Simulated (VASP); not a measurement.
# Neighbours in YbCu₄Au, shell by shell

YbCu₄Au, cubic, space group F4̄3m (No. 216); a = 6.902 Å. The picture shows the structure after relaxing cell and atoms with LDA+U in VASP.

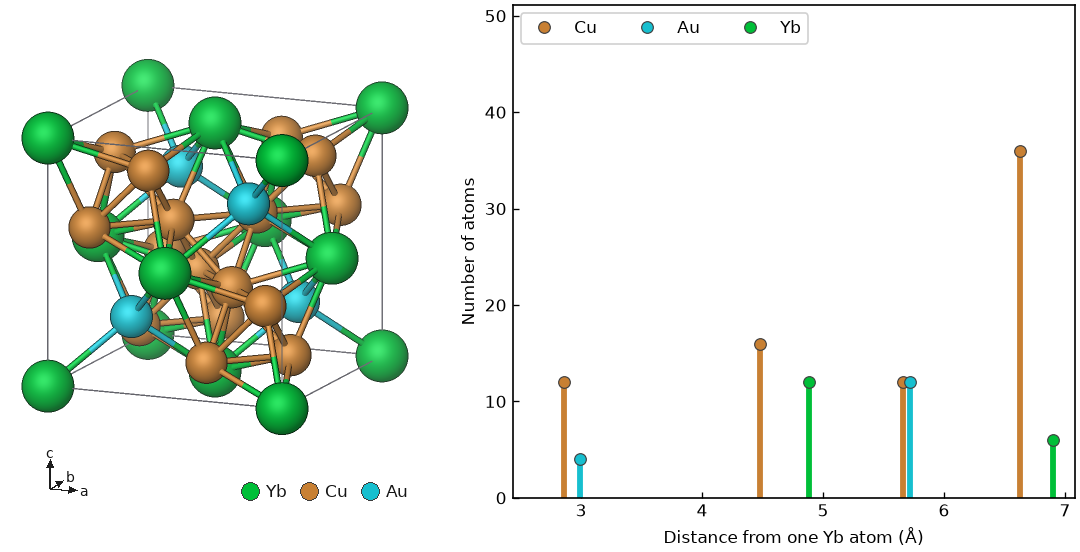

Counting outward from one Yb, the atoms come in shells: 12 Cu at 2.86 Å, 4 Au at 2.99 Å, 16 Cu at 4.48 Å and 12 Yb at 4.88 Å. These are the distances at which a pair distribution function of the crystal peaks. The nearest other Yb atoms lie 4.88 Å away, 1.71 times as far as the first shell.

| distance (Å) | element | atoms |
| --- | --- | --- |
| 2.862 | Cu | 12 |
| 2.989 | Au | 4 |
| 4.481 | Cu | 16 |
| 4.880 | Yb | 12 |
| 5.658 | Cu | 12 |
| 5.723 | Au | 12 |
| 6.629 | Cu | 36 |
| 6.902 | Yb | 6 |

Run time: 11 min on 8 MPI ranks of Intel Xeon 6975P-C (Granite Rapids), shared host (VASP, cell relaxation, LDA+U, spin-polarised, YbCu4Au, 6 atoms, k-mesh 6×6×6, cutoff 450 eV).
